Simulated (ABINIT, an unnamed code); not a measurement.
## Ta (Im-3m): electron-phonon coupling

Aim: phonons of metallic Ta (Im-3m) and how strongly they couple to the electrons.

Calculated with ABINIT 10.8.3; DFT PBE, scalar-relativistic, plane waves, PseudoDojo norm-conserving pseudopotentials.

### 1. Set-up

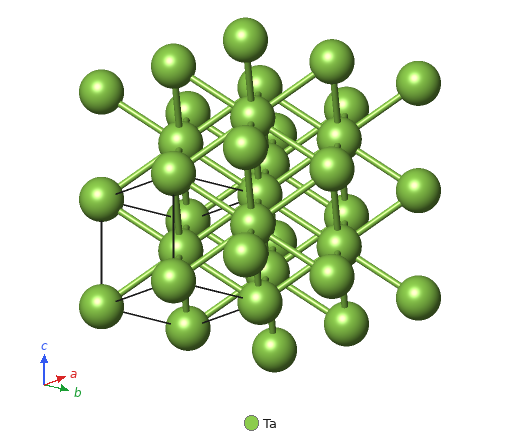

The cell as given, from a free direction (tantalum green). 2×2×2 cells are drawn. This picture shows the conventional cell, with its axes. Some periodic images of atoms are drawn too.

### 2. A probe with smearing

A first run with smearing and empty bands tells whether the crystal has a gap, which decides between fixed occupations and smearing later on.

probe.abi reads:

```
# ground state
tolvrs 1.0d-08
prtden 1
prtwf 1

# basis, mesh and filling
ecut 25.0
ngkpt 8 8 8
nshiftk 1
shiftk 0.0 0.0 0.0
istwfk *1
occopt 7
tsmear 0.005
nband 12
nstep 100
diemac 9.0
prtebands 0
prtgsr 0

# cell and atoms
acell 5.404807309 5.404807309 5.404807309
rprim 
    -0.5773502692 0.5773502692 0.5773502692
    0.5773502692 -0.5773502692 0.5773502692
    0.5773502692 0.5773502692 -0.5773502692
ntypat 1
znucl 73
natom 1
typat 1
xred 
    0.0 0.0 0.0
pp_dirpath "./pseudo"
pseudos "Ta.upf"
```

Run with:

```bash
> OMP_NUM_THREADS=1 mpirun -n 4 abinit probe.abi > probe.log
```

Numbers of over 12 decimals in the logs are rounded to 6 here.

probe.abo, the main output file:

```text
[banners, grids, parts of the stress and lines that vanish by symmetry left out]
- input  file    -> probe.abi
- output file    -> probe.abo
- root for input  files -> probei
[...]
Symmetries : space group Im -3 m (#229); Bravais cI (body-center cubic)
[...]
mpw =         736          nfft =       19683          nkpt =          29
[...]
== DATASET  1 ==================================================================
[...]
cutoff_energies: {ecut:  25.0, pawecutdg:  -1.0, }
[...]
ETOT  1  -65.086383659542    -6.509E+01 2.848E-01 1.268E+01
 ETOT  2  -65.104027820653    -1.764E-02 8.181E-03 1.276E+00
 ETOT  3  -65.104368895877    -3.411E-04 3.073E-03 1.339E-03
 ETOT  4  -65.104369345013    -4.491E-07 1.055E-03 6.824E-06
 ETOT  5  -65.104369346811    -1.798E-09 1.192E-03 1.202E-08
 ETOT  6  -65.104369346813    -2.231E-12 2.083E-04 5.777E-11
 At SCF step    6       vres2   =  5.78E-11 < tolvrs=  1.00E-08 =>converged.
[...]
sigma(1 1)= -1.62363721E-05  sigma(3 2)=  0.00000000E+00
  sigma(2 2)= -1.62363721E-05  sigma(3 1)=  0.00000000E+00
  sigma(3 3)= -1.62363721E-05  sigma(2 1)=  0.00000000E+00
[...]
convergence: {deltae: -2.231E-12, res2:  5.777E-11, residm:  2.083E-04, diffor: null, }
etotal    :  -6.51043693E+01
[...]
sigma(1 1)= -1.62363721E-05  sigma(3 2)=  0.00000000E+00
  sigma(2 2)= -1.62363721E-05  sigma(3 1)=  0.00000000E+00
  sigma(3 3)= -1.62363721E-05  sigma(2 1)=  0.00000000E+00
[...]
- sigma(1 1)= -4.77690560E-01  sigma(3 2)=  0.00000000E+00
- sigma(2 2)= -4.77690560E-01  sigma(3 1)=  0.00000000E+00
- sigma(3 3)= -4.77690560E-01  sigma(2 1)=  0.00000000E+00
[...]
fcart     -0.0000000000E+00 -0.0000000000E+00 -0.0000000000E+00
           strten     -1.6236372106E-05 -1.6236372106E-05 -1.6236372106E-05
================================================================================

[key lines of the parts left out:]
pressure_GPa:   4.7769E-01
```

Run time: 3.9 s. Hardware: 4 MPI ranks of Arm Neoverse V1, shared host; 15 s of CPU time.

Numbers from this step:

- volume per atom: 18.01 Å³
- pressure: 0.4777 GPa
- gap on the k-mesh: 0 eV

No gap opens on this mesh, so smearing is kept; the printed pressure holds the stress of the finite basis too.

### 3. Relaxation

The harmonic expansion needs vanishing forces, and a free crystal bears no stress, so cell and atoms are brought to rest. Stress is more sensitive to the basis than forces are: the last 3 Ha under the cutoff are smoothed with ecutsm, and the cutoff is raised above that of the later runs.

relax.abi reads:

```
# relaxation
ionmov 2
optcell 2
dilatmx 1.08
ntime 40
tolmxf 1.0d-05
tolvrs 1.0d-14
prtwf 0
prtden 0
chksymtnons 0

# basis, mesh and filling
ecut 32.0
ecutsm 3.0
ngkpt 12 12 12
nshiftk 1
shiftk 0.0 0.0 0.0
istwfk *1
occopt 7
tsmear 0.01
nband 12
nstep 100
diemac 1000000.0
prtebands 0
prtgsr 0

# cell and atoms
acell 5.404807309 5.404807309 5.404807309
rprim 
    -0.5773502692 0.5773502692 0.5773502692
    0.5773502692 -0.5773502692 0.5773502692
    0.5773502692 0.5773502692 -0.5773502692
ntypat 1
znucl 73
natom 1
typat 1
xred 
    0.0 0.0 0.0
pp_dirpath "./pseudo"
pseudos "Ta.upf"
```

Run with:

```bash
> OMP_NUM_THREADS=1 mpirun -n 4 abinit relax.abi > relax.log
```

relax.abo, the main output file:

```text
[banners, grids, parts of the stress and lines that vanish by symmetry left out]
- input  file    -> relax.abi
- output file    -> relax.abo
- root for input  files -> relaxi
[...]
Symmetries : space group Im -3 m (#229); Bravais cI (body-center cubic)
[...]
mpw =        1345          nfft =       27000          nkpt =          72
[...]
== DATASET  1 ==================================================================
[...]
cutoff_energies: {ecut:  32.0, pawecutdg:  -1.0, }
[...]
ETOT  1  -65.086091373452    -6.509E+01 1.683E-01 1.865E+01
 ETOT  2  -65.104052768566    -1.796E-02 1.070E-02 1.397E+00
 ETOT  3  -65.104328654611    -2.759E-04 3.496E-03 1.408E-03
 ETOT  4  -65.104328961762    -3.072E-07 2.001E-03 6.897E-06
 ETOT  5  -65.104328962899    -1.137E-09 8.833E-04 1.877E-08
[...]
At SCF step    8       vres2   =  9.17E-16 < tolvrs=  1.00E-14 =>converged.
[...]
sigma(1 1)= -1.02096941E-04  sigma(3 2)=  0.00000000E+00
  sigma(2 2)= -1.02096941E-04  sigma(3 1)=  0.00000000E+00
  sigma(3 3)= -1.02096941E-04  sigma(2 1)=  0.00000000E+00
[...]
convergence: {deltae: -1.450E-12, res2:  9.175E-16, residm:  2.809E-04, diffor: null, }
etotal    :  -6.51043290E+01
[...]
ETOT  1  -65.104211507211    -6.510E+01 1.032E-04 1.042E+00
[...]
At SCF step    7       vres2   =  7.73E-15 < tolvrs=  1.00E-14 =>converged.
[...]
sigma(1 1)= -4.08606917E-05  sigma(3 2)=  0.00000000E+00
  sigma(2 2)= -4.08606917E-05  sigma(3 1)=  0.00000000E+00
  sigma(3 3)= -4.08606917E-05  sigma(2 1)=  0.00000000E+00
[...]
convergence: {deltae: -5.969E-13, res2:  7.725E-15, residm:  4.095E-05, diffor: null, }
etotal    :  -6.51044088E+01
[...]
ETOT  1  -65.104332700200    -6.510E+01 3.348E-05 4.819E-01
[...]
At SCF step    7       vres2   =  3.67E-15 < tolvrs=  1.00E-14 =>converged.
[...]
sigma(1 1)= -5.92250136E-07  sigma(3 2)=  0.00000000E+00
  sigma(2 2)= -5.92250136E-07  sigma(3 1)=  0.00000000E+00
  sigma(3 3)= -5.92250136E-07  sigma(2 1)=  0.00000000E+00
[...]
convergence: {deltae: -1.847E-13, res2:  3.669E-15, residm:  1.145E-05, diffor: null, }
etotal    :  -6.51044245E+01
[...]
ETOT  1  -65.104424527926    -6.510E+01 7.580E-06 1.055E-04
[...]
ETOT  5  -65.104424548082    -1.307E-12 4.653E-06 1.422E-13
 ETOT  6  -65.104424548081     1.137E-12 2.165E-06 4.316E-16
 At SCF step    6       vres2   =  4.32E-16 < tolvrs=  1.00E-14 =>converged.
[...]
sigma(1 1)= -3.51938228E-09  sigma(3 2)=  0.00000000E+00
  sigma(2 2)= -3.51938227E-09  sigma(3 1)=  0.00000000E+00
  sigma(3 3)= -3.51938227E-09  sigma(2 1)=  0.00000000E+00
[...]
convergence: {deltae:  1.137E-12, res2:  4.316E-16, residm:  2.165E-06, diffor: null, }
etotal    :  -6.51044245E+01
[...]
At Broyd/MD step   4, gradients are converged :
[...]
sigma(1 1)= -3.51938228E-09  sigma(3 2)=  0.00000000E+00
  sigma(2 2)= -3.51938227E-09  sigma(3 1)=  0.00000000E+00
  sigma(3 3)= -3.51938227E-09  sigma(2 1)=  0.00000000E+00
[...]
- sigma(1 1)= -1.03543801E-04  sigma(3 2)=  0.00000000E+00
- sigma(2 2)= -1.03543801E-04  sigma(3 1)=  0.00000000E+00
- sigma(3 3)= -1.03543801E-04  sigma(2 1)=  0.00000000E+00
[...]
fcart     -0.0000000000E+00 -0.0000000000E+00 -0.0000000000E+00
           strten     -3.5193822752E-09 -3.5193822683E-09 -3.5193822683E-09
================================================================================

[key lines of the parts left out:]
pressure_GPa:   1.0354E-04
Total energy (etotal) [Ha]= -6.51044245480808E+01
```

Wall time 31 s (4 MPI ranks).

Relaxation path:

```
step  energy less that of the first step (eV)  largest force (eV/Å)  volume (Å³)
   1                                   0.0000                0.0000        18.01
   2                                  -0.0022                0.0000        18.18
   3                                  -0.0026                0.0000        18.29
   4                                  -0.0026                0.0000        18.29
```

```
conventional cell, symmetrised  before  after  change
                         a (Å)   3.303  3.320  +0.5 %
                         b (Å)   3.303  3.320  +0.5 %
                         c (Å)   3.303  3.320  +0.5 %
              volume (Å³/atom)   18.01  18.29  +1.6 %
```

Final coordinates:

```
Ta
1.0
    -1.65982    1.65982    1.65982
     1.65982   -1.65982    1.65982
     1.65982    1.65982   -1.65982
Ta
1
Direct
  0.00000 0.00000 0.00000
```

Numbers from this step:

| Property | Result |
| --- | --- |
| volume per atom | 18.29 Å³ |
| pressure | 1.04e-4 GPa |

The volume changes by +1.6 % in this run and stands +1.6 % from the first cell.

### 4. Ground state

The response is built on these wavefunctions, so the potential is converged far more tightly than an energy would need. Smearing stays on, as the first look found no gap above 0.3 eV.

gs.abi reads:

```
# ground state
tolvrs 1.0d-16
prtden 1
prtwf 1

# basis, mesh and filling
ecut 25.0
ngkpt 12 12 12
nshiftk 1
shiftk 0.0 0.0 0.0
istwfk *1
occopt 7
tsmear 0.01
nband 12
nstep 100
diemac 1000000.0
prtebands 0
prtgsr 0

# cell and atoms
acell 5.43274471 5.43274471 5.43274471
rprim 
    -0.5773502692 0.5773502692 0.5773502692
    0.5773502692 -0.5773502692 0.5773502692
    0.5773502692 0.5773502692 -0.5773502692
ntypat 1
znucl 73
natom 1
typat 1
xred 
    0.0 0.0 0.0
pp_dirpath "./pseudo"
pseudos "Ta.upf"
```

Run with:

```bash
> OMP_NUM_THREADS=1 mpirun -n 4 abinit gs.abi > gs.log
```

gs.abo, the main output file:

```text
[banners, grids, parts of the stress and lines that vanish by symmetry left out]
- input  file    -> gs.abi
- output file    -> gs.abo
- root for input  files -> gsi
[...]
Symmetries : space group Im -3 m (#229); Bravais cI (body-center cubic)
[...]
mpw =         747          nfft =       19683          nkpt =          72
[...]
== DATASET  1 ==================================================================
[...]
cutoff_energies: {ecut:  25.0, pawecutdg:  -1.0, }
[...]
ETOT  1  -65.087734590510    -6.509E+01 2.109E-01 1.430E+01
 ETOT  2  -65.103934807878    -1.620E-02 3.988E-02 1.157E+00
 ETOT  3  -65.104252107767    -3.173E-04 2.853E-03 1.690E-03
 ETOT  4  -65.104252645445    -5.377E-07 4.261E-03 9.726E-06
 ETOT  5  -65.104252648095    -2.650E-09 2.714E-03 3.014E-08
 ETOT  6  -65.104252648102    -6.537E-12 1.584E-03 7.355E-11
 ETOT  7  -65.104252648102    -8.384E-13 7.266E-04 1.476E-12
 ETOT  8  -65.104252648102     6.253E-13 3.643E-04 5.867E-16
 ETOT  9  -65.104252648102    -3.126E-13 4.107E-04 1.026E-17
 At SCF step    9       vres2   =  1.03E-17 < tolvrs=  1.00E-16 =>converged.
[...]
sigma(1 1)=  1.93404303E-05  sigma(3 2)=  0.00000000E+00
  sigma(2 2)=  1.93404303E-05  sigma(3 1)=  0.00000000E+00
  sigma(3 3)=  1.93404303E-05  sigma(2 1)=  0.00000000E+00
[...]
convergence: {deltae: -3.126E-13, res2:  1.026E-17, residm:  4.107E-04, diffor: null, }
etotal    :  -6.51042526E+01
[...]
sigma(1 1)=  1.93404303E-05  sigma(3 2)=  0.00000000E+00
  sigma(2 2)=  1.93404303E-05  sigma(3 1)=  0.00000000E+00
  sigma(3 3)=  1.93404303E-05  sigma(2 1)=  0.00000000E+00
[...]
- sigma(1 1)=  5.69015106E-01  sigma(3 2)=  0.00000000E+00
- sigma(2 2)=  5.69015106E-01  sigma(3 1)=  0.00000000E+00
- sigma(3 3)=  5.69015106E-01  sigma(2 1)=  0.00000000E+00
[...]
fcart     -0.0000000000E+00 -0.0000000000E+00 -0.0000000000E+00
           strten      1.9340430342E-05  1.9340430342E-05  1.9340430343E-05
================================================================================

[key lines of the parts left out:]
pressure_GPa:  -5.6902E-01
```

The job ended after 8.1 s (4 MPI ranks; 32 s of CPU time).

Read from the output:

- pressure: -0.5690 GPa

The cell stands at -0.57 GPa: the relaxation ran with a smoothed and higher cutoff, and the difference is a stress of the finite basis.

(Continued in part 2 of 6.)

[Host names and launcher messages were left out of these logs when they were recorded.]

[Logs are printed without paths, hosts, clocks, repeated set-up lines and the standing remarks that a program may print on its own settings, such as how far it seeks lower states.]

[Hosts, paths, dates, database ids (printed as entryN), source tags and the programs' standing remarks are cut or masked in the printed files.]
